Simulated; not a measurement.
# Structure of GdB₆

GdB₆, cubic, space group Pm3̄m (No. 221), with a = 4.079 Å. The picture shows the structure after relaxing cell and atoms with PBE with D3(BJ) dispersion.

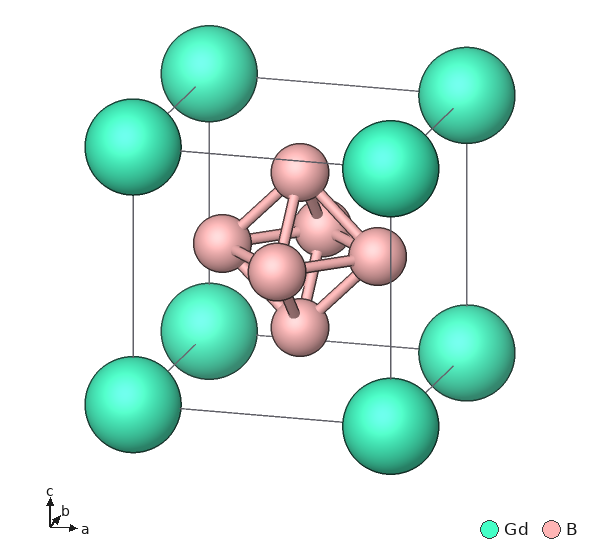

An atom on a face belongs half to this cell, one on an edge a quarter and one at a corner an eighth, since the neighbouring cells share it. That gives:

```
element        place  drawn  share of each  atoms
     Gd  at a corner      8            1/8      1
      B       inside      6              1      6
```

So the cell holds 1 Gd and 6 B, which is one formula unit of GdB₆.

Its volume is 67.87 Å³ and the atoms in it weigh 222.11 u, so the density is 222.11 × 1.6605 / 67.87 = 5.43 g/cm³.

The run (cell relaxation, PBE+D3(BJ), spin-polarised, GdB6, 7 atoms, k-mesh 8×8×8, cutoff 420 eV) took 28 s on 4 threads of Arm Neoverse V1, shared host.
